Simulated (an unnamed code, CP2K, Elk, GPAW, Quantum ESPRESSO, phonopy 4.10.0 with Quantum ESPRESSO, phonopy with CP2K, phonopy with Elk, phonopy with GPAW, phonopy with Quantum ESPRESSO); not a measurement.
## ZnSe (Stilleite): modes at Γ in several programs

Aim: the zone-centre modes of ZnSe (Stilleite) from the forces on displaced atoms, in more than one program.

Calculated with Quantum ESPRESSO 7.5; DFT PBE, scalar-relativistic, plane waves, JTH PAW pseudopotentials (first level).

**1. The starting structure**

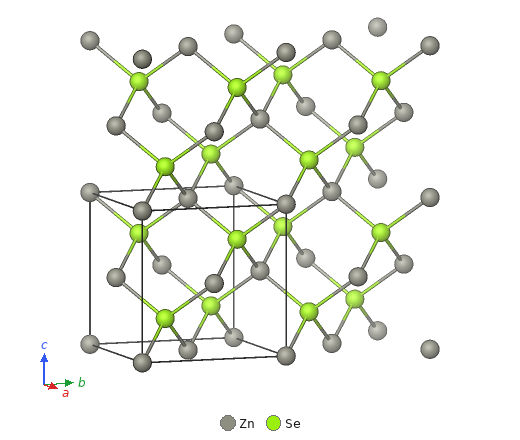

Start, viewed slightly off an axis; zinc grey, selenium green. 1×2×2 cells are drawn. This picture shows the conventional cell, with its axes. Bonds to atoms that aren't drawn are left out. Some periodic images of atoms are drawn too.

**2. A probe with smearing**

A cheap run with smearing and empty bands tells whether the crystal has a gap, which sets the smearing width and the k meshes later on.

This step: DFT PBE, scalar-relativistic, plane waves, PAW; PAW set soft_1 (unnamed code).

input.yaml reads:

```yaml
crystal:
  lattice:
    - [-2.8338, 0.0, 2.8338]
    - [0.0, 2.8338, 2.8338]
    - [-2.8338, 2.8338, 0.0]
  atoms:
    - { symbol: Zn, position: [0.0, 0.0, 0.0] }
    - { symbol: Se, position: [0.25, 0.25, 0.25] }
kpoints:
  mp_grid: { grid: [6, 6, 6] }
hamiltonian:
  xc: pbe
  pseudopotentials: { kind: paw, paw: { folder: soft_1 } }
scf:
  occupations: { method: gaussian, width: 0.1 }
output:
  forces: true
  stress: true
  eigenvalues: true
```

Command:

```console
$ dft run input.yaml --threads 4 --pin off --max-ram 9216MiB --backend cpu --events-out ev --progress --plain --runs-dir out
```

Numbers of over 12 decimals in the logs are rounded to 6 here.

What it wrote:

```text
Engine: dft, x86_64-unknown-linux-gnu
Pseudopotentials: kind: paw
Pseudopotential: Zn, paw, valence charge 12, recommended cutoff 420 eV (normal), soft_1/Zn.paw
Pseudopotential: Se, paw, valence charge 16, recommended cutoff 420 eV (normal), soft_1/Se.paw
Functional definition: PBE
  parameter kappa = 0.804
  parameter beta = 0.066725
  exchange = pbe_x(kappa = kappa, mu = beta*pi^2/3)
  correlation = pbe_c(beta = beta)
Crystal: 2 atoms, lattice volume = 45.513 Å³
Basis set: ecut = 420 eV, 893 PW (Γ), exchange–correlation on 54×54×54 points (8 copies of the dense FFT grid, shifted against one another)
Bands: 18, of which v1, the nominal top of the filled ones, is band 14 counted from 1 (13 counted from 0)
Symmetry: 24 space group operations
Space group: F-43m (ITA 216), of the structure as read, at distance tolerance 3.6e-5 Å
k-points: 16 of 216 (time reversal used)
[...]
E_aug_tail   = -0.000658  (compensation charges beyond the density's cutoff)
  E_ewald      = -2720.942845
  E_smearing   = -0.000000  (= −TS)
  E_closure    = -0.000000  (closes the sum)
  Σ components = -8789.532606   (vs F -8789.532606, Δ=0.00e0)
--- Forces (eV/Å), atoms counted from 1 ---
  atom   1  Zn    -0.00000000    -0.00000000    -0.00000000
  atom   2  Se     0.00000000     0.00000000     0.00000000
  max |Σ_I F_I| component: 7.17e-17 eV/Å
--- Stress (GPa, compression-positive) ---
        2.127641      -0.000000       0.000000
       -0.000000       2.127641       0.000000
        0.000000       0.000000       2.127641
  P = ⅓ Tr σ = 2.1276 GPa (21.276 kbar)
--- Band table (eV; the first three rows and the last of 16) ---
  k-point 0: bands = [... 10 lower, 0.3713, 6.5448, 6.5448, 6.5448, 7.8279, 12.3510, 12.3510, 12.3510]
  k-point 1: bands = [... 10 lower, 0.3695, 4.6398, 6.2920, 6.2920, 9.0899, 12.4158, 12.7532, 12.7532]
  k-point 2: bands = [... 10 lower, 0.3777, 2.4879, 5.8639, 5.8639, 9.2213, 13.0263, 13.0263, 14.1075]
  k-point 15: bands = [... 10 lower, 0.6421, 1.8384, 3.9204, 3.9911, 11.0145, 11.3476, 14.8108, 15.1460]
[key lines of the parts left out:]
SCF converged after 8 iterations
Free energy (F): -8789.532606 eV
Fermi energy:    7.190552 eV
```

The job ended after 0.4 s (4 threads of Intel Xeon Platinum 8559C (Emerald Rapids), shared host; peak memory 0.38 GiB).

Worked out from the results:

| Property | Result |
| --- | --- |
| pressure | 2.128 GPa |
| gap on the k-mesh | 1.283 eV |
| volume per atom | 22.76 Å³ |

A gap of 1.3 eV opens on this mesh, so the crystal is taken as an insulator; the start stands at 2.1 GPa.

**3. Relaxing the cell, Quantum ESPRESSO PBE**

A level has its own equilibrium cell, which is sought here; levels that aren't relaxed below take the first one's cell. Plane waves with JTH PAW potentials: the basis doesn't move with the atoms and converges with the cutoff.

This step: DFT PBE, scalar-relativistic, plane waves, JTH PAW pseudopotentials (Quantum ESPRESSO 7.5).

relax.py reads:

```python
import os
import numpy as np
from ase.io import read, write
from ase.calculators.espresso import Espresso, EspressoProfile
from ase.constraints import FixSymmetry
from ase.optimize import BFGS
from ase.filters import FrechetCellFilter

def calculator(label):
    return Espresso(profile=EspressoProfile(command='mpirun -n 4 pw.x -nk 4', pseudo_dir=os.path.abspath('pseudo')), directory=label,
                    pseudopotentials={'Zn': 'Zn.upf', 'Se': 'Se.upf'}, kpts=(8, 8, 8),
                    input_data=dict(ecutwfc=68.0, ecutrho=340.0, occupations='smearing', smearing='gaussian', degauss=0.002, conv_thr=1e-10,
                                    mixing_beta=0.7, electron_maxstep=200, tprnfor=True, tstress=True))

atoms = read('POSCAR')
atoms.set_constraint(FixSymmetry(atoms, symprec=1e-3))
atoms.calc = calculator('relax')
opt = BFGS(FrechetCellFilter(atoms), trajectory='relax.traj')
if not opt.run(fmax=0.002, steps=80):
    raise RuntimeError('relaxation not converged')
print('cell', atoms.cell.cellpar().round(4), 'volume per atom', round(atoms.get_volume() / len(atoms), 4))
```

POSCAR reads:

```
Zn Se
 1.0000000000000000
    -2.8338000000000001    0.0000000000000000    2.8338000000000001
     0.0000000000000000    2.8338000000000001    2.8338000000000001
    -2.8338000000000001    2.8338000000000001    0.0000000000000000
 Zn  Se 
   1   1
Direct
 -0.0000000000000000  0.0000000000000000 -0.0000000000000000
  0.2500000000000000  0.2500000000000000  0.2500000000000000
```

Command:

```console
$ python relax.py
```

What it wrote:

```text
[clock times left out]
Step          Energy          fmax
BFGS:    0    -5894.900459        0.302318
BFGS:    1    -5894.904015        0.244137
BFGS:    2    -5894.911388        0.005856
BFGS:    3    -5894.911397        0.000130
cell [ 4.0537  4.0537  4.0537 60.     60.     60.    ] volume per atom 23.5514
```

Relaxation path:

| step | energy less that of the first step (eV) | volume (Å³) |
| --- | --- | --- |
| 1 | 0.0000 | 45.51 |
| 2 | -0.0036 | 45.81 |
| 3 | -0.0109 | 47.07 |
| 4 | -0.0109 | 47.10 |

| conventional cell, symmetrised | before | after | change |
| --- | --- | --- | --- |
| a (Å) | 5.668 | 5.733 | +1.2 % |
| b (Å) | 5.668 | 5.733 | +1.2 % |
| c (Å) | 5.668 | 5.733 | +1.2 % |
| volume (Å³/atom) | 22.76 | 23.55 | +3.5 % |

Final coordinates:

```cif
data_structure
_symmetry_space_group_name_H-M 'P 1'
_symmetry_Int_Tables_number 1
_cell_length_a 4.0537
_cell_length_b 4.0537
_cell_length_c 4.0537
_cell_angle_alpha 60.000
_cell_angle_beta 60.000
_cell_angle_gamma 60.000
_cell_volume 47.10
loop_
_atom_site_label
_atom_site_type_symbol
_atom_site_fract_x
_atom_site_fract_y
_atom_site_fract_z
_atom_site_occupancy
Zn1 Zn 0.00000 0.00000 0.00000 1
Se2 Se 0.25000 0.25000 0.25000 1
```

Worked out from the results:

```
volume per atom : 23.55 Å³
```

The cutoff is raised for this step, since the stress converges more slowly than the forces and a low one would shrink the cell.

**4. Displaced cells, Quantum ESPRESSO PBE (own cell)**

At the zone centre all cells move alike, so single atoms of the unit cell are moved, by 0.03 Å along the few directions that symmetry leaves unlike.

forces.py reads:

```python
import os
import numpy as np
from ase.io import read, write
from ase.calculators.espresso import Espresso, EspressoProfile
from glob import glob

def calculator(label):
    return Espresso(profile=EspressoProfile(command='mpirun -n 4 pw.x -nk 4', pseudo_dir=os.path.abspath('pseudo')), directory=label,
                    pseudopotentials={'Zn': 'Zn.upf', 'Se': 'Se.upf'}, kpts=(8, 8, 8),
                    input_data=dict(ecutwfc=50.0, ecutrho=250.0, occupations='smearing', smearing='gaussian', degauss=0.002, conv_thr=1e-10,
                                    mixing_beta=0.7, electron_maxstep=200, tprnfor=True, tstress=False))

forces = []
for name in sorted(glob('POSCAR-*')):
    atoms = read(name, format='vasp')
    atoms.calc = calculator(name.replace('POSCAR', 'disp'))
    forces.append(atoms.get_forces())
    print(name, 'energy', round(atoms.get_potential_energy(), 6), 'eV  largest force', round(float(abs(forces[-1]).max()), 5), 'eV/A', flush=True)
np.save('forces.npy', np.array(forces))
```

POSCAR reads:

```
Zn Se
 1.0000000000000000
    -2.8664144999999999    0.0000000000000000    2.8664144999999994
     0.0000000000000000    2.8664144999999999    2.8664144999999999
    -2.8664144999999999    2.8664144999999994    0.0000000000000000
 Zn  Se 
   1   1
Direct
 -0.0000000000000000  0.0000000000000000 -0.0000000000000000
  0.2500000000000000  0.2499999999999999  0.2500000000000000
```

displace.py reads:

```python
import phonopy
from phonopy.interface.calculator import read_crystal_structure, write_supercells_with_displacements

cell, info = read_crystal_structure('POSCAR', interface_mode='vasp')
ph = phonopy.Phonopy(cell, supercell_matrix=[1, 1, 1], primitive_matrix='P')
ph.generate_displacements(distance=0.03)
write_supercells_with_displacements('vasp', ph.supercell, ph.supercells_with_displacements)
ph.save('phonopy_disp.yaml')
print(len(ph.supercells_with_displacements), 'displaced supercells of', len(ph.supercell), 'atoms')
```

Command:

```console
$ python displace.py
$ python forces.py
```

What it wrote:

```text
POSCAR-001 energy -5894.908288 eV  largest force 0.10536 eV/A
POSCAR-002 energy -5894.90823 eV  largest force 0.10643 eV/A
```

The largest force component is 0.11 eV/Å. The forces are taken at 50 Ry, well under the cutoff of the relaxation, so they carry a larger basis error.

**5. Force constants by phonopy, Quantum ESPRESSO PBE (own cell)**

Forces over shifts give the constants, symmetry fills in the rest, and the drift of the forces is removed so that the acoustic modes vanish at Γ.

phonons.py reads:

```python
import numpy as np
import phonopy

ph = phonopy.load('phonopy_disp.yaml', produce_fc=False, is_nac=False)
f = np.load('forces.npy')
ph.forces = f - f.mean(axis=1, keepdims=True)
ph.produce_force_constants()
ph.symmetrize_force_constants()
ph.run_qpoints([[0, 0, 0]])
print('THz', np.round(ph.qpoints.frequencies[0], 3))
ph.set_irreps([0, 0, 0], degeneracy_tolerance=0.05)
ph.show_irreps()
```

Command:

```console
$ python phonons.py
```

What it wrote:

```text
THz [-0.    -0.     0.     5.841  5.841  5.841]

-------------------------------
  Irreducible representations
-------------------------------
q-point: [0. 0. 0.]
Point group: -43m
Point group at q-point: -43m

Original rotation matrices:

     1         2         3         4         5         6
 --------  --------  --------  --------  --------  --------
  1  0  0  -1 -1 -1   0  1  0   0  0  1   0  0  1   1  0  0
  0  1  0   0  0  1   1  0  0  -1 -1 -1  -1 -1 -1   0  1  0
  0  0  1   1  0  0  -1 -1 -1   0  1  0   1  0  0  -1 -1 -1

     7         8         9        10        11        12
 --------  --------  --------  --------  --------  --------
 -1 -1 -1   0  1  0   0  0  1   1  0  0  -1 -1 -1   0  1  0
  0  0  1   1  0  0   0  1  0   0  0  1   1  0  0  -1 -1 -1
  0  1  0   0  0  1  -1 -1 -1   0  1  0   0  0  1   1  0  0

    13        14        15        16        17        18
 --------  --------  --------  --------  --------  --------
  1  0  0  -1 -1 -1   0  1  0   0  0  1  -1 -1 -1   0  1  0
 -1 -1 -1   0  1  0   0  0  1   1  0  0   0  1  0   0  0  1
  0  1  0   0  0  1   1  0  0  -1 -1 -1   1  0  0  -1 -1 -1

    19        20        21        22        23        24
 --------  --------  --------  --------  --------  --------
  0  0  1   1  0  0   0  1  0   0  0  1   1  0  0  -1 -1 -1
  1  0  0  -1 -1 -1  -1 -1 -1   0  1  0   0  0  1   1  0  0
  0  1  0   0  0  1   0  0  1   1  0  0  -1 -1 -1   0  1  0

Transformation matrix:

-0.500  0.000 -0.500
 0.000  0.500  0.500
 0.500  0.500  0.000

Rotation matrices after transformation matrix:

     E        S4        C2        S4        C2        sgd
 --------  --------  --------  --------  --------  --------
  1  0  0   0  1  0  -1  0  0   0 -1  0   1  0  0   0  1  0
  0  1  0  -1  0  0   0 -1  0   1  0  0   0 -1  0   1  0  0
  0  0  1   0  0 -1   0  0  1   0  0 -1   0  0 -1   0  0  1

    C2        sgd       C3        sgd       C3        S4
 --------  --------  --------  --------  --------  --------
 -1  0  0   0 -1  0   0  0  1   0  0 -1   0  0  1   0  0 -1
  0  1  0  -1  0  0   1  0  0   0  1  0  -1  0  0   0 -1  0
  0  0 -1   0  0  1   0  1  0  -1  0  0   0 -1  0   1  0  0

    C3        sgd       C3        S4        C3        S4
 --------  --------  --------  --------  --------  --------
  0  0 -1   0  0  1   0  0 -1   0  0  1   0  1  0  -1  0  0
  1  0  0   0  1  0  -1  0  0   0 -1  0   0  0  1   0  0 -1
  0 -1  0   1  0  0   0  1  0  -1  0  0   1  0  0   0  1  0

    C3        sgd       C3        sgd       C3        S4
 --------  --------  --------  --------  --------  --------
  0 -1  0   1  0  0   0 -1  0   1  0  0   0  1  0  -1  0  0
  0  0  1   0  0 -1   0  0 -1   0  0  1   0  0 -1   0  0  1
 -1  0  0   0 -1  0   1  0  0   0  1  0  -1  0  0   0 -1  0

Character table:

  1 (  -0.000): T2
    ( 3,   0.0) ( 1, 180.0) ( 1, 180.0) ( 1, 180.0) ( 1, 180.0) ( 1,   0.0)
    ( 1, 180.0) ( 1,   0.0) ( 0,   0.0) ( 1,   0.0) ( 0,   0.0) ( 1, 180.0)
    ( 0,   0.0) ( 1,   0.0) ( 0,   0.0) ( 1, 180.0) ( 0,   0.0) ( 1, 180.0)
    ( 0,   0.0) ( 1,   0.0) ( 0,   0.0) ( 1,   0.0) ( 0,   0.0) ( 1, 180.0)

  4 (   5.841): T2
    ( 3,   0.0) ( 1, 180.0) ( 1, 180.0) ( 1, 180.0) ( 1, 180.0) ( 1,   0.0)
    ( 1, 180.0) ( 1,   0.0) ( 0,   0.0) ( 1,   0.0) ( 0,   0.0) ( 1, 180.0)
    ( 0,   0.0) ( 1,   0.0) ( 0,   0.0) ( 1, 180.0) ( 0,   0.0) ( 1, 180.0)
    ( 0,   0.0) ( 1,   0.0) ( 0,   0.0) ( 1,   0.0) ( 0,   0.0) ( 1, 180.0)
```

Worked out from the results:

| Quantity | Value |
| --- | --- |
| highest optical zone-centre mode (no LO-TO term) | 194.8 cm⁻¹ |
| lowest optical zone-centre mode | 194.8 cm⁻¹ |

No LO-TO term; unit eigenvectors of the mass-weighted matrix. The modes at Γ (shares of kinetic energy by element, %):

| mode | frequency (cm⁻¹) | symmetry | Zn % | Se % |
| --- | --- | --- | --- | --- |
| 1 | 0.0 | T2 | 45 | 55 |
| 2 | 0.0 | T2 | 45 | 55 |
| 3 | 0.0 | T2 | 45 | 55 |
| 4 | 194.8 | T2 | 55 | 45 |
| 5 | 194.8 | T2 | 55 | 45 |
| 6 | 194.8 | T2 | 55 | 45 |

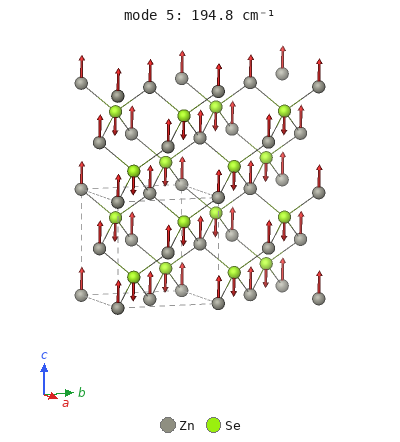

Displacement patterns of mode 5 at Γ; arrows are exaggerated. Bonds to atoms that aren't drawn are left out. 1×2×2 conventional cells are drawn. Some periodic images of atoms are drawn too.

The lowest optical mode at Γ lies at 195 cm⁻¹.

**6. The level's own cell, GPAW PBE**

A level has its own equilibrium cell, which is sought here; levels that aren't relaxed below take the first one's cell. Plane waves don't move with the atoms and converge with the cutoff; the PAW setups add fixed atomic parts.

This step: DFT PBE, scalar-relativistic, plane waves, GPAW PAW setups (GPAW 26.7.0).

relax.py reads:

```python
import os
import numpy as np
from ase.io import read, write
from gpaw import GPAW, PW, FermiDirac
from ase.constraints import FixSymmetry
from ase.optimize import BFGS
from ase.filters import FrechetCellFilter

def calculator(label):
    return GPAW(mode=PW(650), xc='PBE', kpts={'size': (8, 8, 8), 'gamma': True}, occupations=FermiDirac(0.01),
                convergence={'forces': 1e-4, 'density': 1e-7}, maxiter=200, txt=label + '.txt')

atoms = read('POSCAR')
atoms.set_constraint(FixSymmetry(atoms, symprec=1e-3))
atoms.calc = calculator('relax')
opt = BFGS(FrechetCellFilter(atoms), trajectory='relax.traj')
if not opt.run(fmax=0.002, steps=80):
    raise RuntimeError('relaxation not converged')
print('cell', atoms.cell.cellpar().round(4), 'volume per atom', round(atoms.get_volume() / len(atoms), 4))
```

POSCAR is that of step 4.

Command:

```console
$ mpirun -n 4 gpaw python relax.py
```

What it wrote:

```text
[clock times left out]
Step          Energy          fmax
BFGS:    0       -6.111774        0.003128
BFGS:    1       -6.111774        0.002568
BFGS:    2       -6.111775        0.000015
cell [ 4.0532  4.0532  4.0532 60.     60.     60.    ] volume per atom 23.5426
cell [ 4.0532  4.0532  4.0532 60.     60.     60.    ] volume per atom 23.5426
cell [ 4.0532  4.0532  4.0532 60.     60.     60.    ] volume per atom 23.5426
cell [ 4.0532  4.0532  4.0532 60.     60.     60.    ] volume per atom 23.5426
```

Little changed from the start: no atom moved by 0.005 Å and no cell edge by 0.1 %.

Numbers from this step:

```yaml
volume_per_atom: 23.54 Å³
```

Its volume is that of the first level within 0.05 %. The cutoff is raised for this step, since the stress converges more slowly than the forces and a low one would shrink the cell.

**7. Forces on displaced atoms, GPAW PBE (own cell)**

forces.py reads:

```python
import os
import numpy as np
from ase.io import read, write
from gpaw import GPAW, PW, FermiDirac
from glob import glob
from ase.parallel import parprint, world

def calculator(label):
    return GPAW(mode=PW(600), xc='PBE', kpts={'size': (8, 8, 8), 'gamma': True}, occupations=FermiDirac(0.01),
                convergence={'forces': 1e-4, 'density': 1e-7}, maxiter=200, txt=label + '.txt')

forces = []
for name in sorted(glob('POSCAR-*')):
    atoms = read(name, format='vasp')
    atoms.calc = calculator(name.replace('POSCAR', 'disp'))
    forces.append(atoms.get_forces())
    parprint(name, 'energy', round(atoms.get_potential_energy(), 6), 'eV  largest force', round(float(abs(forces[-1]).max()), 5), 'eV/A', flush=True)
if world.rank == 0:
    np.save('forces.npy', np.array(forces))
```

POSCAR reads:

```
Zn Se
 1.0000000000000000
    -2.8660564999999996    0.0000000000000000    2.8660564999999991
     0.0000000000000000    2.8660564999999991    2.8660564999999991
    -2.8660564999999996    2.8660564999999991    0.0000000000000000
 Zn  Se 
   1   1
Direct
 -0.0000000000000000  0.0000000000000000 -0.0000000000000000
  0.2500000000000000  0.2500000000000000  0.2500000000000000
```

displace.py is that of step 4.

Command:

```console
$ python displace.py
$ mpirun -n 4 gpaw python forces.py
```

What it wrote:

```text
POSCAR-001 energy -6.109174 eV  largest force 0.10822 eV/A
POSCAR-002 energy -6.109174 eV  largest force 0.10822 eV/A
```

Worked out from the results:

- net force left over, by displaced cell: 0, 0 eV/Å

The largest force component is 0.11 eV/Å.

(Continued in part 2 of 3.)

[Host names and launcher messages were left out of these logs when they were recorded.]

[Logs are printed without paths, hosts, clocks, repeated set-up lines and the standing remarks that a program may print on its own settings, such as how far it seeks lower states.]

[Hosts, paths, dates, database ids (printed as entryN), source tags and the programs' standing remarks are cut or masked in the printed files.]
